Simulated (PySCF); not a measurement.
# SiH3 (silyl radical) at UPBE/cc-pVTZ

What is the vertical ionisation energy of SiH3 (silyl radical) at UPBE/cc-pVTZ? Input form: a Python script.

The calculation is run with PySCF 2.14.0.

## (1) The system as given

The species is SiH3 (4 atoms), meant as a doublet with charge 0. As SMILES, `[SiH3]`. The coordinates come from a PBE0-D4/def2-TZVP relaxation.

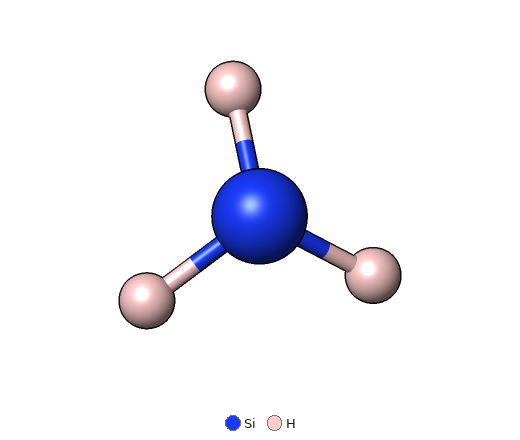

The structure, seen from a chosen angle (silicon blue, hydrogen pink).

## (2) The energy at UPBE/cc-pVTZ

Input file job.py:

```python
from pyscf import gto, dft

mol = gto.M(
    atom=[
    ('Si', (0.293780, -0.026900, -0.164030)),
    ('H', (0.559150, 0.665300, 1.123900)),
    ('H', (-0.224040, -1.401650, 0.060130)),
    ('H', (-0.628890, 0.763250, -1.019990)),
],
    verbose=3,
    basis='cc-pvtz',
    spin=1,
    max_memory=1860,
)

mf = dft.UKS(mol, xc='pbe')
mf.grids.level = 5
mf.conv_tol = 1e-10
mf.kernel()
if not mf.converged:
    mf = mf.newton().run(mf.mo_coeff, mf.mo_occ)

energy = mf.e_tot
print('E = %.10f Eh' % energy)
```

Started as:

```sh
$ OMP_NUM_THREADS=1 python job.py
```

What it wrote:

```text
WARN: HOMO -0.178410235031822 >= LUMO -0.17841023503182

converged SCF energy = -291.078669906423  <S^2> = 0.75280876  2S+1 = 2.0028068
E = -291.0786699064 Eh
```

It took 8.4 s on 1 thread of Arm Neoverse V1, shared host; peak memory 0.36 GiB.

## (3) The singlet cation at the same level

Input file run.py:

```python
from pyscf import gto, dft

mol = gto.M(
    atom='''
Si     0.555164    -0.050834    -0.309972
H      1.056640     1.257235     2.123863
H     -0.423374    -2.648735     0.113629
H     -1.188430     1.442333    -1.927502
''',
    verbose=4,
    charge=1,
    basis='cc-pvtz',
    unit='bohr',
    spin=0,
    max_memory=1860,
)

myscf = dft.RKS(mol, xc='pbe')
myscf.grids.level = 5
myscf.conv_tol = 1e-10
myscf.kernel()
if not myscf.converged:
    myscf = myscf.newton().run(myscf.mo_coeff, myscf.mo_occ)

e_tot = myscf.e_tot
print('Final energy', e_tot)
```

Started as:

```sh
$ OMP_NUM_THREADS=1 python run.py
```

What it wrote:

```text
PySCF version 2.14.0

[INPUT] num. atoms = 4
[INPUT] num. electrons = 16
[INPUT] charge = 1
[INPUT] spin (= nelec alpha-beta = 2S) = 0
[INPUT] symmetry False subgroup None
[INPUT] Mole.unit = bohr
[INPUT] Symbol           X                Y                Z      unit          X                Y                Z       unit  Magmom
[INPUT]  1 Si     0.293780137123  -0.026900194340  -0.164030118423 AA    0.555164000000  -0.050834000000  -0.309972000000 Bohr   0.0
[INPUT]  2 H      0.559149808147   0.665300110771   1.123899898716 AA    1.056640000000   1.257235000000   2.123863000000 Bohr   0.0
[INPUT]  3 H     -0.224039872496  -1.401650199766   0.060129877300 AA   -0.423374000000  -2.648735000000   0.113629000000 Bohr   0.0
[INPUT]  4 H     -0.628890072774   0.763249754158  -1.019990132403 AA   -1.188430000000   1.442333000000  -1.927502000000 Bohr   0.0

nuclear repulsion = 15.6032952746644
number of shells = 27
number of NR pGTOs = 107
number of NR cGTOs = 76
basis = cc-pvtz
ecp = {}

******** <class 'pyscf.dft.rks.RKS'> ********
method = RKS
initial guess = minao
damping factor = 0
level_shift factor = 0
DIIS = <class 'pyscf.scf.diis.CDIIS'>
diis_start_cycle = 1
diis_space = 8
diis_damp = 0
SCF conv_tol = 1e-10
SCF conv_tol_grad = None
SCF max_cycles = 50
direct_scf = True
direct_scf_tol = 1e-13
XC library pyscf.dft.libxc version 7.0.0
    S. Lehtola, C. Steigemann, M. J.T. Oliveira, and M. A.L. Marques.,  SoftwareX 7, 1–5 (2018)
XC functionals = pbe
    J. P. Perdew, K. Burke, and M. Ernzerhof.,  Phys. Rev. Lett. 77, 3865 (1996)
    J. P. Perdew, K. Burke, and M. Ernzerhof.,  Phys. Rev. Lett. 78, 1396 (1997)
    J. P. Perdew, K. Burke, and M. Ernzerhof.,  Phys. Rev. Lett. 77, 3865 (1996)
    J. P. Perdew, K. Burke, and M. Ernzerhof.,  Phys. Rev. Lett. 78, 1396 (1997)
radial grids:
    Treutler-Ahlrichs [JCP 102, 346 (1995); DOI:10.1063/1.469408] (M4) radial grids

becke partition: Becke, JCP 88, 2547 (1988); DOI:10.1063/1.454033
pruning grids: <function nwchem_prune>
grids dens level: 5
symmetrized grids: False
atomic radii adjust function: <function treutler_atomic_radii_adjust>
small_rho_cutoff = 0
Set gradient conv threshold to 1e-05
Initial guess from minao.
tot grids = 114176
init E= -290.90209707653
  HOMO = -0.353084398110009  LUMO = -0.17841024565665  gap/eV = 4.75313
cycle= 1 E= -290.724108451435  delta_E= 0.178  |g|= 0.277  |ddm|= 1.18
  HOMO = -0.608519112073774  LUMO = -0.493437000383643  gap/eV = 3.13154
cycle= 2 E= -290.723899879385  delta_E= 0.000209  |g|= 0.293  |ddm|= 0.478
  HOMO = -0.594426886248554  LUMO = -0.45308822881471  gap/eV = 3.84602
cycle= 3 E= -290.751464137327  delta_E= -0.0276  |g|= 0.0194  |ddm|= 0.231
  HOMO = -0.588621691349214  LUMO = -0.450377804423375  gap/eV = 3.76181
cycle= 4 E= -290.751612394131  delta_E= -0.000148  |g|= 0.00648  |ddm|= 0.0199
  HOMO = -0.588914631786599  LUMO = -0.450188135137885  gap/eV = 3.77494
cycle= 5 E= -290.751629252946  delta_E= -1.69e-05  |g|= 0.00066  |ddm|= 0.00506
  HOMO = -0.589132006494023  LUMO = -0.450419032088345  gap/eV = 3.77457
cycle= 6 E= -290.751629428763  delta_E= -1.76e-07  |g|= 9.64e-05  |ddm|= 0.00081
  HOMO = -0.589125914980041  LUMO = -0.450401083042423  gap/eV = 3.77489
cycle= 7 E= -290.751629432944  delta_E= -4.18e-09  |g|= 7.07e-06  |ddm|= 0.000106
  HOMO = -0.589123653170374  LUMO = -0.450399949947244  gap/eV = 3.77486
cycle= 8 E= -290.751629432967  delta_E= -2.24e-11  |g|= 2.36e-07  |ddm|= 7.07e-06
  HOMO = -0.589123686083523  LUMO = -0.450400015476522  gap/eV = 3.77486
Extra cycle  E= -290.751629432962  delta_E= 4.21e-12  |g|= 2.19e-07  |ddm|= 3.08e-07
converged SCF energy = -290.751629432962
Final energy -290.75162943296243
```

It took 4.8 s on 1 thread of Arm Neoverse V1, shared host; peak memory 0.35 GiB.

## (4) Results

At UPBE/cc-pVTZ:

| quantity | value |
| --- | --- |
| doublet SiH3: total energy | -291.07867 Eh |
| doublet SiH3: dipole moment | 0.01 D |
| doublet SiH3: HOMO energy (highest over α and β) | -5.32 eV |
| doublet SiH3: LUMO energy (lowest over α and β) | -3.48 eV |
| doublet SiH3: ⟨S²⟩ | 0.753 |
| singlet cation: total energy | -290.75163 Eh |
| singlet cation: HOMO energy | -16.03 eV |
| singlet cation: LUMO energy | -12.26 eV |
| singlet cation: HOMO–LUMO gap | 3.77 eV |
| vertical ionisation energy (to the singlet cation) | 8.899 eV |

In words: Removing an electron at fixed nuclei costs 8.90 eV (859 kJ/mol). Only the singlet of the ionised species was computed; a triplet could lie lower. Mulliken charges (singlet cation) run from +0.12 on H2 to +0.63 on Si1.
